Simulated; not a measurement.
# Lattice dynamics of BN (P6_3/mmc)

Task: relax BN (P6_3/mmc), then find its harmonic phonons.

Main program and level: unnamed code; DFT PBEsol, scalar-relativistic, plane waves, PAW.

**Measured values to reproduce.**

For BN, hexagonal layered, AA' stacking (commercial high-purity powder, 300 K), “Anisotropic thermo-mechanical response of layered hexagonal boron nitride and black phosphorus: application as a simultaneous pressure and temperature sensor” (2023, arxiv:2307.07533) gives, by synchrotron powder XRD, Le Bail: lattice constant a (a at 300 K) 2.5069 ± 0.0002 Å [300 K value from polynomial fit to temperature-dependent data]; lattice constant c (c at 300 K) 6.6706 ± 0.0007 Å [300 K value from linear fit to temperature-dependent data].

For BN, hexagonal (hBN) (HPHT-grown single crystal, 300 K), “Low frequency Raman spectroscopy of few-atomic-layer thick hBN crystals” (2017, arxiv:1705.01298) gives, by micro-Raman, 514.5 nm: Raman mode (E2g low-frequency interlayer shear mode) 52.5 cm⁻¹; Raman mode (E2g high-frequency in-plane mode) 1366 cm⁻¹.

The database entry behind the starting cell differs from later determinations by our own check (about 0.3 % short, minor phase), so it need not match the best structure at ambient conditions.

**1. Starting point**

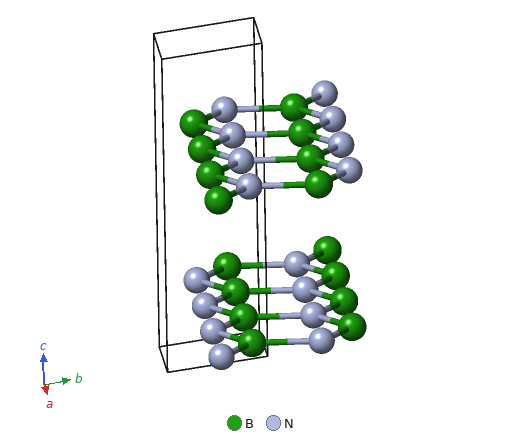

The starting structure, seen slightly off an axis (boron green, nitrogen light blue). 4×2×1 cells are drawn.

As a file:

```cif
data_structure
_symmetry_space_group_name_H-M 'P6_3/mmc'
_symmetry_Int_Tables_number 194
_cell_length_a 2.4982
_cell_length_b 2.4982
_cell_length_c 6.6357
_cell_angle_alpha 90.000
_cell_angle_beta 90.000
_cell_angle_gamma 120.000
_cell_volume 35.87
loop_
_atom_site_label
_atom_site_type_symbol
_atom_site_symmetry_multiplicity
_atom_site_Wyckoff_symbol
_atom_site_fract_x
_atom_site_fract_y
_atom_site_fract_z
_atom_site_occupancy
B1 B 2 c 0.33333 0.66667 0.25000 1
N1 N 2 d 0.33333 0.66667 0.75000 1
```

**2. Relaxation**

Harmonic phonons are second derivatives at a point where the forces vanish, and they are wanted at zero stress, so atoms and cell are relaxed first.

input.yaml reads:

```yaml
crystal:
  lattice:
    - [2.49824, 0.0, 0.0]
    - [-1.24912, 2.1635393048, 0.0]
    - [0.0, 0.0, 6.6357]
  atoms:
    - { symbol: B, position: [0.3333333333, 0.6666666667, 0.25] }
    - { symbol: B, position: [0.6666666667, 0.3333333333, 0.75] }
    - { symbol: "N", position: [0.3333333333, 0.6666666667, 0.75] }
    - { symbol: "N", position: [0.6666666667, 0.3333333333, 0.25] }
kpoints:
  mp_grid: { grid: [9, 9, 4] }
hamiltonian:
  xc: pbesol
scf:
  occupations: { method: gaussian, width: 0.02 }
output:
  forces: true
  stress: true
  eigenvalues: true
relax:
  adjacent_minimum: "off"
  f_tol: 0.005
  max_steps: 80
  cell: { stress_tol: 0.05 }
```

Command:

```
> dft run input.yaml --threads 4 --pin off --max-ram 7168MiB --backend cpu --events-out ev --progress --plain --runs-dir out
```

Numbers of over 12 decimals in the logs are rounded to 6 here.

Log:

```text
Engine: dft, aarch64-unknown-linux-gnu
Pseudopotentials: kind: paw
Pseudopotential: B, paw, valence charge 3, recommended cutoff 420 eV (normal), B.paw
Pseudopotential: N, paw, valence charge 5, recommended cutoff 420 eV (normal), N.paw
Functional definition: PBEsol
  exchange = pbesol_x
  correlation = pbesol_c
Crystal: 4 atoms, lattice volume = 35.866 Å³
Basis set: ecut = 420 eV, 689 PW (Γ), exchange–correlation on 36×36×90 points (8 copies of the dense FFT grid, shifted against one another)
Bands: 12, of which v1, the nominal top of the filled ones, is band 8 counted from 1 (7 counted from 0)
Symmetry: 24 space group operations
Space group: P63/mmc (ITA 194), of the structure as read, at distance tolerance 3.3e-5 Å
k-points: 36 of 324
Non-local potential: B, projectors of the file, l = 0: 2, l = 1: 2, l = 2: 1
Non-local potential: N, projectors of the file, l = 0: 2, l = 1: 2, l = 2: 1
PAW form: soft (Blöchl's): semilocal exchange-correlation on the pseudo side does not see the compensation charge
PAW frozen core: B, regenerated for the run's functional, and the local potential with it (the file was generated under x = pbe(κ = 0.804, μ = 0.219515), c = pbe(β = 0.066725))
PAW frozen core: N, regenerated for the run's functional, and the local potential with it (the file was generated under x = pbe(κ = 0.804, μ = 0.219515), c = pbe(β = 0.066725))
PAW one-centre angular grid: B, 110 points (default); XC on 64 Gauss nodes
PAW one-centre angular grid: N, 110 points (default); XC on 64 Gauss nodes
Initial density: superposition of atomic densities (neutral atoms: chi_scale 0, normalization atom), corrected by the library's trained network
Initial wavefunctions: pseudopotential atomic-orbital guess
Functional: x = pbesol(κ = 0.804, μ = 0.123457), c = pbesol(β = 0.046)
SCF iter   1: F=—  HF=-1067.558171 eV  |F-HF|=—  |Δ(HF+E_count)|=         —  Δρ=8.57e-3  dr2=2.39e-2  ethr=1.77e-3  ⟨swp⟩=6.3  Hψ=2695  notcnv=0
preconditioner: auto → none  [insulator: Δε(μ)=4.217 eV  Ē_g=15.728 eV  σ=0.020 eV  W_gap=1.00  n_scr=4 (ndim 8)  ℏωp=24.8 eV  f_vac=0.022  D(μ)=0.00/eV (n_scr^D=0)  ε∞_Penn≈3.5]
SCF iter   2: F=—  HF=-1067.552343 eV  |F-HF|=—  |Δ(HF+E_count)|=   5.83e-3  Δρ=3.01e-3  dr2=2.25e-3  ethr=1.49e-4  ⟨swp⟩=2.5  Hψ=1096  notcnv=0
SCF iter   3: F=—  HF=-1067.551819 eV  |F-HF|=—  |Δ(HF+E_count)|=   5.24e-4  Δρ=8.26e-4  dr2=1.56e-4  ethr=1.41e-5  ⟨swp⟩=2.0  Hψ=793  notcnv=0
SCF iter   4: F=—  HF=-1067.551904 eV  |F-HF|=—  |Δ(HF+E_count)|=   8.51e-5  Δρ=1.36e-4  dr2=3.03e-6  ethr=9.78e-7  ⟨swp⟩=2.8  Hψ=744  notcnv=0
SCF iter   5: F=—  HF=-1067.551910 eV  |F-HF|=—  |Δ(HF+E_count)|=   6.10e-6  Δρ=1.67e-5  dr2=5.26e-8  ethr=1.90e-8  ⟨swp⟩=2.1  Hψ=658  notcnv=0
SCF iter   6: F=-1067.551911 eV  HF=-1067.551911 eV  |F-HF|=1.32e-9  |Δ(HF+E_count)|=   5.45e-8  Δρ=1.35e-6  dr2=3.40e-10  ethr=3.29e-10  ⟨swp⟩=2.4  Hψ=1613  notcnv=0
SCF 1 converged in 6 iterations: F = -1067.551911 eV  dr2 = 3.40e-10
  greatest PAW one-centre occupation: 0.796 electrons in one spin orbital (limit 2), on the N atom at site 3 (counted from 0), in its partial waves of l = 0
relax step   1: F+E_penalty+E_count = -1067.55191055 eV  Δ(F+E_penalty+E_count) = +0.000e0 eV  max|allowed force component| = 1.019e-15 eV/Å  Δτ_max = 0.0000 Å  P = +2.154 GPa  Ω = 35.866 Å³  (6 SCF iters, dr2 threshold 1.00e-7 eV, accepted)
Crystal: 4 atoms, lattice volume = 36.676 Å³
Basis set: ecut = 420 eV, 713 PW (Γ), exchange–correlation on 36×36×90 points (8 copies of the dense FFT grid, shifted against one another)
Initial density: handed on by an earlier stage of this run
Initial wavefunctions: those handed on with the density
iter 1 solved again at ethr=3.05e-5 eV; its pass at ethr=3.10e-3 eV (dr2=4.87e-3 eV) is discarded
SCF iter   1: F=—  HF=-1067.553660 eV  |F-HF|=—  |Δ(HF+E_count)|=         —  Δρ=3.08e-3  dr2=4.90e-3  ethr=3.05e-5  ⟨swp⟩=1.5  Hψ=3317  notcnv=0
preconditioner: auto → none  [insulator: Δε(μ)=4.311 eV  Ē_g=15.684 eV  σ=0.020 eV  W_gap=1.00  n_scr=4 (ndim 8)  ℏωp=24.5 eV  f_vac=0.030  D(μ)=0.00/eV (n_scr^D=0)  ε∞_Penn≈3.4]
SCF iter   2: F=—  HF=-1067.552503 eV  |F-HF|=—  |Δ(HF+E_count)|=   1.16e-3  Δρ=1.51e-3  dr2=5.89e-4  ethr=3.05e-5  ⟨swp⟩=2.2  Hψ=812  notcnv=0
SCF iter   3: F=—  HF=-1067.552444 eV  |F-HF|=—  |Δ(HF+E_count)|=   5.93e-5  Δρ=4.68e-4  dr2=8.75e-5  ethr=3.68e-6  ⟨swp⟩=2.2  Hψ=696  notcnv=0
SCF iter   4: F=—  HF=-1067.552458 eV  |F-HF|=—  |Δ(HF+E_count)|=   1.48e-5  Δρ=1.28e-4  dr2=2.91e-6  ethr=5.47e-7  ⟨swp⟩=2.9  Hψ=740  notcnv=0
SCF iter   5: F=-1067.552461 eV  HF=-1067.552461 eV  |F-HF|=3.23e-8  |Δ(HF+E_count)|=   2.86e-6  Δρ=1.36e-5  dr2=5.38e-8  ethr=2.50e-9  ⟨swp⟩=6.4  Hψ=2220  notcnv=0
SCF 2 converged in 5 iterations: F = -1067.552461 eV  dr2 = 5.38e-8
  greatest PAW one-centre occupation: 0.795 electrons in one spin orbital (limit 2), on the N atom at site 3 (counted from 0), in its partial waves of l = 0
relax step   2: F+E_penalty+E_count = -1067.55246114 eV  Δ(F+E_penalty+E_count) = -5.506e-4 eV  max|allowed force component| = 3.001e-16 eV/Å  Δτ_max = 0.0000 Å  P = +0.651 GPa  Ω = 36.676 Å³  energy of the carried Pulay correction = -3.297e-3 eV  (5 SCF iters, dr2 threshold 4.00e-7 eV, accepted)
Crystal: 4 atoms, lattice volume = 36.979 Å³
iter 1 solved again at ethr=5.39e-6 eV; its pass at ethr=3.10e-3 eV (dr2=8.63e-4 eV) is discarded
SCF iter   1: F=—  HF=-1067.551785 eV  |F-HF|=—  |Δ(HF+E_count)|=         —  Δρ=1.16e-3  dr2=6.99e-4  ethr=5.39e-6  ⟨swp⟩=2.0  Hψ=3172  notcnv=0
preconditioner: auto → none  [insulator: Δε(μ)=4.329 eV  Ē_g=15.669 eV  σ=0.020 eV  W_gap=1.00  n_scr=4 (ndim 8)  ℏωp=24.4 eV  f_vac=0.027  D(μ)=0.00/eV (n_scr^D=0)  ε∞_Penn≈3.4]
SCF iter   2: F=—  HF=-1067.551605 eV  |F-HF|=—  |Δ(HF+E_count)|=   1.80e-4  Δρ=5.57e-4  dr2=8.12e-5  ethr=4.37e-6  ⟨swp⟩=2.0  Hψ=674  notcnv=0
SCF iter   3: F=—  HF=-1067.551590 eV  |F-HF|=—  |Δ(HF+E_count)|=   1.53e-5  Δρ=1.70e-4  dr2=1.19e-5  ethr=5.08e-7  ⟨swp⟩=2.2  Hψ=686  notcnv=0
SCF iter   4: F=-1067.551592 eV  HF=-1067.551591 eV  |F-HF|=3.38e-7  |Δ(HF+E_count)|=   1.50e-6  Δρ=4.65e-5  dr2=3.81e-7  ethr=2.50e-9  ⟨swp⟩=3.7  Hψ=2160  notcnv=0
SCF 3 converged in 4 iterations: F = -1067.551592 eV  dr2 = 3.81e-7
relax step   3: F+E_penalty+E_count = -1067.55159182 eV  Δ(F+E_penalty+E_count) = +8.693e-4 eV  max|allowed force component| = 2.995e-16 eV/Å  Δτ_max = 0.0000 Å  P = +0.019 GPa  Ω = 36.979 Å³  energy of the carried Pulay correction = -4.505e-3 eV  (4 SCF iters, dr2 threshold 4.00e-7 eV, accepted)
[... from here on, the SCF cycles and remarks between the steps are left out ...]
relax step   4: F+E_penalty+E_count = -1067.55727406 eV  Δ(F+E_penalty+E_count) = -5.682e-3 eV  max|allowed force component| = 2.972e-16 eV/Å  Δτ_max = 0.0000 Å  P = +0.255 GPa  Ω = 36.979 Å³  stress off target by 4.18e-1 GPa  SCF on the basis re-selected at this cell (its energy is not comparable with the rows above)  (5 SCF iters)
relax step   5: F+E_penalty+E_count = -1067.55619680 eV  Δ(F+E_penalty+E_count) = +1.077e-3 eV  max|allowed force component| = 9.448e-16 eV/Å  Δτ_max = 0.0000 Å  P = +0.000 GPa  Ω = 37.402 Å³  energy of the carried Pulay correction = -1.803e-3 eV  (5 SCF iters, dr2 threshold 4.00e-7 eV, accepted)
relax step   6: F+E_penalty+E_count = -1067.55530404 eV  Δ(F+E_penalty+E_count) = +8.928e-4 eV  max|allowed force component| = 1.389e-15 eV/Å  Δτ_max = 0.0000 Å  P = -0.019 GPa  Ω = 37.627 Å³  energy of the carried Pulay correction = -2.808e-3 eV  (5 SCF iters, dr2 threshold 5.67e-8 eV, accepted)
relax step   7: F+E_penalty+E_count = -1067.55847028 eV  Δ(F+E_penalty+E_count) = -3.166e-3 eV  max|allowed force component| = 1.188e-15 eV/Å  Δτ_max = 0.0000 Å  P = +0.041 GPa  Ω = 37.627 Å³  stress off target by 1.81e-1 GPa  SCF on the basis re-selected at this cell (its energy is not comparable with the rows above)  (5 SCF iters)
relax step   8: F+E_penalty+E_count = -1067.55757916 eV  Δ(F+E_penalty+E_count) = +8.911e-4 eV  max|allowed force component| = 5.725e-16 eV/Å  Δτ_max = 0.0000 Å  P = +0.021 GPa  Ω = 37.881 Å³  energy of the carried Pulay correction = -1.074e-3 eV  (5 SCF iters, dr2 threshold 8.16e-8 eV, accepted)
relax step   9: F+E_penalty+E_count = -1067.55719499 eV  Δ(F+E_penalty+E_count) = +3.842e-4 eV  max|allowed force component| = 5.031e-16 eV/Å  Δτ_max = 0.0000 Å  P = +0.002 GPa  Ω = 37.973 Å³  energy of the carried Pulay correction = -1.472e-3 eV  (6 SCF iters, accepted)
relax step  10: F+E_penalty+E_count = -1067.55872117 eV  Δ(F+E_penalty+E_count) = -1.526e-3 eV  max|allowed force component| = 4.452e-16 eV/Å  Δτ_max = 0.0000 Å  P = +0.018 GPa  Ω = 37.973 Å³  stress off target by 7.11e-2 GPa  SCF on the basis re-selected at this cell (its energy is not comparable with the rows above)  (5 SCF iters)
relax step  11: F+E_penalty+E_count = -1067.55817891 eV  Δ(F+E_penalty+E_count) = +5.423e-4 eV  max|allowed force component| = 6.661e-16 eV/Å  Δτ_max = 0.0000 Å  P = +0.000 GPa  Ω = 38.112 Å³  energy of the carried Pulay correction = -5.758e-4 eV  (5 SCF iters, dr2 threshold 1.26e-8 eV, accepted)
iter 1 solved again at ethr=1.28e-7 eV; its pass at ethr=3.10e-3 eV (dr2=2.05e-5 eV) is discarded
SCF iter   1: F=—  HF=-1067.558801 eV  |F-HF|=—  |Δ(HF+E_count)|=         —  Δρ=3.49e-5  dr2=5.67e-8  ethr=1.28e-7  ⟨swp⟩=3.1  Hψ=3855  notcnv=0
preconditioner: auto → none  [insulator: Δε(μ)=4.378 eV  Ē_g=15.620 eV  σ=0.020 eV  W_gap=1.00  n_scr=4 (ndim 8)  ℏωp=24.1 eV  f_vac=0.041  D(μ)=0.00/eV (n_scr^D=0)  ε∞_Penn≈3.4]
SCF iter   2: F=—  HF=-1067.558825 eV  |F-HF|=—  |Δ(HF+E_count)|=   2.37e-5  Δρ=1.67e-5  dr2=1.19e-8  ethr=3.55e-10  ⟨swp⟩=2.0  Hψ=720  notcnv=0
SCF iter   3: F=—  HF=-1067.558825 eV  |F-HF|=—  |Δ(HF+E_count)|=   2.27e-7  Δρ=4.85e-6  dr2=2.79e-9  ethr=7.46e-11  ⟨swp⟩=2.1  Hψ=667  notcnv=0
SCF iter   4: F=-1067.558825 eV  HF=-1067.558825 eV  |F-HF|=1.31e-10  |Δ(HF+E_count)|=   1.33e-8  Δρ=6.06e-7  dr2=3.92e-11  ethr=1.00e-12  ⟨swp⟩=3.4  Hψ=1916  notcnv=0
SCF 12 converged in 4 iterations: F = -1067.558825 eV  dr2 = 3.92e-11
relax step  12: F+E_penalty+E_count = -1067.55882478 eV  Δ(F+E_penalty+E_count) = -6.459e-4 eV  max|allowed force component| = 7.957e-16 eV/Å  Δτ_max = 0.0000 Å  P = +0.007 GPa  Ω = 38.112 Å³  stress off target by 3.36e-2 GPa  SCF on the basis re-selected at this cell (its energy is not comparable with the rows above)  (4 SCF iters)
basis re-selected at this cell: Δ(F+E_penalty+E_count) = -6.459e-4 eV, ΔP = +0.007 GPa vs the last step (what re-selecting the basis moved, of the pressure what is left beyond the Pulay correction that the steps carried, after the strain that the cell walked since its last selection, with what the two solves' SCF thresholds leave and, on support functions, any second-order correction that the steps lacked; it is no m [...]
SCF converged after 4 iterations
Free energy (F): -1067.558825 eV
Harris-Foulkes:  -1067.558825 eV  (|F-HF|=1.31e-10)
Internal energy: -1067.558825 eV  (E = F + TS)
E sigma→0 (E₀):  -1067.558825 eV
Fermi energy:    6.285023 eV
--- Per-component energies (eV) ---
  E_band       = -48.259517
  E_kinetic    = 365.377434
  E_local      = -748.488629  (includes V_loc(G=0)·N_el)
  E_nonlocal   = 115.978579
  E_hartree    = 246.009691
  E_xc         = -182.343630
  E_vxc        = -227.207453  (∫ρ·V_xc dr)
  E_paw        = -397.849207  (= ΣΔE_a)
  E_vpaw       = -45.939119  (= ΣTr[D̂ρ^β])
  E_aug_tail   = 0.000196  (compensation charges beyond the density's cutoff)
  E_ewald      = -466.328878
  E_core_change = 0.085620  (= ΣΔE_core)
  E_smearing   = -0.000000  (= −TS)
  E_closure    = 0.000000  (closes the sum)
  Σ components = -1067.558825   (vs F -1067.558825, Δ=0.00e0)
--- Forces (eV/Å), atoms counted from 1 ---
  atom   1  B      0.00000000     0.00000000     0.00000000
  atom   2  B     -0.00000000    -0.00000000    -0.00000000
  atom   3  N      0.00000000     0.00000000     0.00000000
  atom   4  N     -0.00000000    -0.00000000    -0.00000000
  max |Σ_I F_I| component: 2.96e-16 eV/Å
--- Stress (GPa, compression-positive) ---
       -0.005674       0.000000      -0.000000
        0.000000      -0.005674       0.000000
       -0.000000       0.000000       0.033580
  P = ⅓ Tr σ = 0.0074 GPa (0.074 kbar)
--- Band table (eV; the first three rows and the last of 36) ---
  k-point 0: bands = [... 4 lower, 2.7874, 2.7874, 2.8079, 2.8079, 8.8656, 13.6142, 15.6350, 15.6350]
  k-point 1: bands = [... 4 lower, 2.7908, 2.7908, 2.8056, 2.8056, 9.4680, 12.6840, 15.6466, 15.6466]
  k-point 2: bands = [... 4 lower, 2.7982, 2.7982, 2.7982, 2.7982, 10.9607, 10.9607, 15.6746, 15.6746]
  k-point 35: bands = [... 4 lower, -3.0319, -3.0319, 4.0961, 4.0961, 8.6980, 8.6980, 15.9007, 15.9007]
--- Relaxed structure (8 steps of the walk, 8 accepted, 4 SCFs on fresh bases) ---
  F+E_penalty+E_count = -1067.55882478 eV   max|allowed force component| = 7.957e-16 eV/Å   (the final SCF, on the basis selected at the relaxed cell)
  cell:  # Å, volume = 38.1117 Å³
    - [2.504362, 0, 0]
    - [-1.252181, 2.168841, 2.396769942955106e-18]
    - [0, 7.351031837214332e-18, 7.016713]
  atoms:
    - { symbol: B, position: [0.333333, 0.666667, 0.25] }
    - { symbol: B, position: [0.666667, 0.333333, 0.75] }
    - { symbol: N, position: [0.333333, 0.666667, 0.75] }
    - { symbol: N, position: [0.666667, 0.333333, 0.25] }
```

Run time: 9.2 s. Hardware: 4 threads of Arm Neoverse N1, shared host; peak memory 0.3 GiB; 25 s of CPU time.

Step by step:

| step | energy less that of the first step (eV) | largest force component (eV/Å) | pressure (GPa) | volume (Å³) |
| --- | --- | --- | --- | --- |
| 1 | 0.0000 | 0.0000 | 2.15 | 35.87 |
| 2 | -0.0005 | 0.0000 | 0.65 | 36.68 |
| 3 | 0.0003 | 0.0000 | 0.02 | 36.98 |
| 4* | -0.0054 | 0.0000 | 0.26 | 36.98 |
| 5 | -0.0043 | 0.0000 | 0.00 | 37.40 |
| 6 | -0.0034 | 0.0000 | -0.02 | 37.63 |
| 7* | -0.0066 | 0.0000 | 0.04 | 37.63 |
| 8 | -0.0057 | 0.0000 | 0.02 | 37.88 |
| 9 | -0.0053 | 0.0000 | 0.00 | 37.97 |
| 10* | -0.0068 | 0.0000 | 0.02 | 37.97 |
| 11 | -0.0063 | 0.0000 | 0.00 | 38.11 |
| 12* | -0.0069 | 0.0000 | 0.01 | 38.11 |

Relaxation steps marked * repeat the geometry before them on a plane-wave basis chosen anew for their cell, so energy and pressure can jump there.

Forces are held to the 24 operations that the run works with; a distortion that breaks them can't arise in this run.

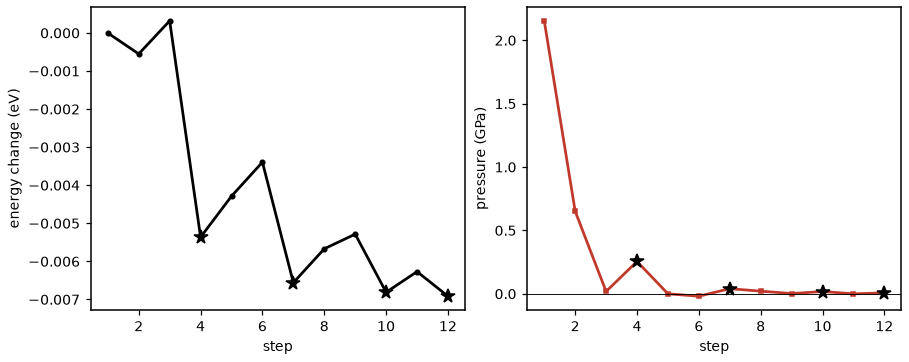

Energy and pressure along the relaxation. Stars mark steps on a basis chosen anew.

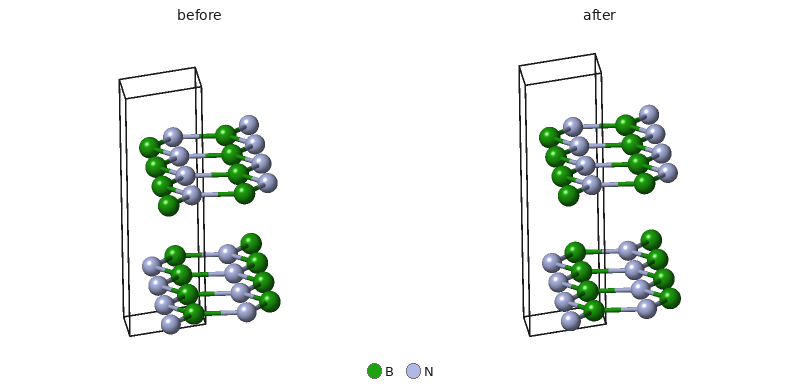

Before and after, at one scale.

| conventional cell, symmetrised | before | after | change |
| --- | --- | --- | --- |
| a (Å) | 2.498 | 2.504 | +0.2 % |
| b (Å) | 2.498 | 2.504 | +0.2 % |
| c (Å) | 6.636 | 7.017 | +5.7 % |
| volume (Å³/atom) | 8.97 | 9.53 | +6.3 % |

Final coordinates:

```cif
data_structure
_symmetry_space_group_name_H-M 'P 1'
_symmetry_Int_Tables_number 1
_cell_length_a 2.5044
_cell_length_b 2.5044
_cell_length_c 7.0167
_cell_angle_alpha 90.000
_cell_angle_beta 90.000
_cell_angle_gamma 120.000
_cell_volume 38.11
loop_
_atom_site_label
_atom_site_type_symbol
_atom_site_fract_x
_atom_site_fract_y
_atom_site_fract_z
_atom_site_occupancy
B1 B 0.33333 0.66667 0.25000 1
B2 B 0.66667 0.33333 0.75000 1
N3 N 0.33333 0.66667 0.75000 1
N4 N 0.66667 0.33333 0.25000 1
```

Numbers from this step:

| Item | Value |
| --- | --- |
| pressure | 0.007411 GPa |
| gap on the k-mesh | 4.378 eV |
| volume per atom | 9.528 Å³ |
| direct gap on mesh | 4.602 eV |

In this step the volume went from 8.97 to 9.53 Å³/atom.

**3. Relaxing to small forces for the phonons**

Phonons need a cell at rest on their own settings, so the relaxation is repeated with tight tolerances on forces and stress, using the mesh and the filling of the phonon run that follows.

Changes to input.yaml since step 2:

```diff
@@ -2,5 +2,5 @@
   lattice:
-    - [2.49824, 0.0, 0.0]
-    - [-1.24912, 2.1635393048, 0.0]
-    - [0.0, 0.0, 6.6357]
+    - [2.5043616585, 0.0, 0.0]
+    - [-1.2521808292, 2.1688408165, 0.0]
+    - [0.0, 0.0, 7.0167132083]
   atoms:
@@ -15,3 +15,3 @@
 scf:
-  occupations: { method: gaussian, width: 0.02 }
+  occupations: { method: fixed }
 output:
@@ -22,4 +22,4 @@
   adjacent_minimum: "off"
-  f_tol: 0.005
-  max_steps: 80
-  cell: { stress_tol: 0.05 }
+  f_tol: 0.001
+  max_steps: 60
+  cell: { stress_tol: 0.01 }
```

Log:

```text
[...]
Crystal: 4 atoms, lattice volume = 38.112 Å³
Basis set: ecut = 420 eV, 761 PW (Γ), exchange–correlation on 36×36×96 points (8 copies of the dense FFT grid, shifted against one another)
Bands: 12, of which v1, the nominal top of the filled ones, is band 8 counted from 1 (7 counted from 0)
Symmetry: 24 space group operations
[...]
k-points: 36 of 324
[...]
--- Relaxed structure (5 steps of the walk, 5 accepted, 3 SCFs on fresh bases) ---
[...]
cell:  # Å, volume = 38.2219 Å³
    - [2.504329, -2.8867135896813575e-11, 0.0]
    - [-1.252165, 2.168813, 0.0]
    - [0.0, 0.0, 7.037183]
  atoms:
    - { symbol: B, position: [0.333333, 0.666667, 0.250000] }
    - { symbol: B, position: [0.666667, 0.333333, 0.750000] }
    - { symbol: N, position: [0.333333, 0.666667, 0.750000] }
    - { symbol: N, position: [0.666667, 0.333333, 0.250000] }
[key lines of the parts left out:]
SCF converged after 5 iterations
Free energy (F): -1067.558777 eV
Fermi energy:    4.067731 eV
P = ⅓ Tr σ = 0.0045 GPa (0.045 kbar)
```

Wall time 6.4 s (4 threads); peak memory 0.3 GiB.

The steps of the relaxation:

| step | energy less that of the first step (eV) | largest force component (eV/Å) | pressure (GPa) | volume (Å³) |
| --- | --- | --- | --- | --- |
| 1 | 0.0000 | 0.0000 | 0.01 | 38.11 |
| 2 | 0.0001 | 0.0000 | 0.00 | 38.14 |
| 3 | 0.0002 | 0.0000 | 0.00 | 38.17 |
| 4* | 0.0000 | 0.0000 | 0.01 | 38.17 |
| 5 | 0.0002 | 0.0000 | 0.00 | 38.20 |
| 6* | 0.0001 | 0.0000 | 0.01 | 38.20 |
| 7 | 0.0001 | 0.0000 | 0.00 | 38.22 |
| 8* | 0.0000 | 0.0000 | 0.00 | 38.22 |

Relaxation steps marked * repeat the geometry before them on a plane-wave basis chosen anew for their cell, so energy and pressure can jump there.

Forces are held to the 24 operations that the run works with; a distortion that breaks them can't arise in this run.

| conventional cell, symmetrised | before | after | change |
| --- | --- | --- | --- |
| a (Å) | 2.504 | 2.504 | -0.0 % |
| b (Å) | 2.504 | 2.504 | -0.0 % |
| c (Å) | 7.017 | 7.037 | +0.3 % |
| volume (Å³/atom) | 9.53 | 9.56 | +0.3 % |

The relaxed structure:

```
B N
1.0
     2.50433    0.00000    0.00000
    -1.25216    2.16881    0.00000
     0.00000    0.00000    7.03718
B N
2 2
Direct
  0.33333 0.66667 0.25000
  0.66667 0.33333 0.75000
  0.33333 0.66667 0.75000
  0.66667 0.33333 0.25000
```

Numbers from this step:

| Quantity | Value |
| --- | --- |
| pressure | 0.004525 GPa |
| gap on the k-mesh | 4.382 eV |
| volume per atom | 9.555 Å³ |
| direct gap on mesh | 4.603 eV |

The forces vanish by symmetry and the pressure is 0.005 GPa, within the tolerances set. The cell now holds 9.56 Å³/atom.

(Continued in part 2 of 2.)

[Logs are printed without paths, hosts, clocks, repeated set-up lines and the standing remarks that a program may print on its own settings, such as how far it seeks lower states.]

[Hosts, paths, dates, database ids (printed as entryN), source tags and the programs' standing remarks are cut or masked in the printed files.]
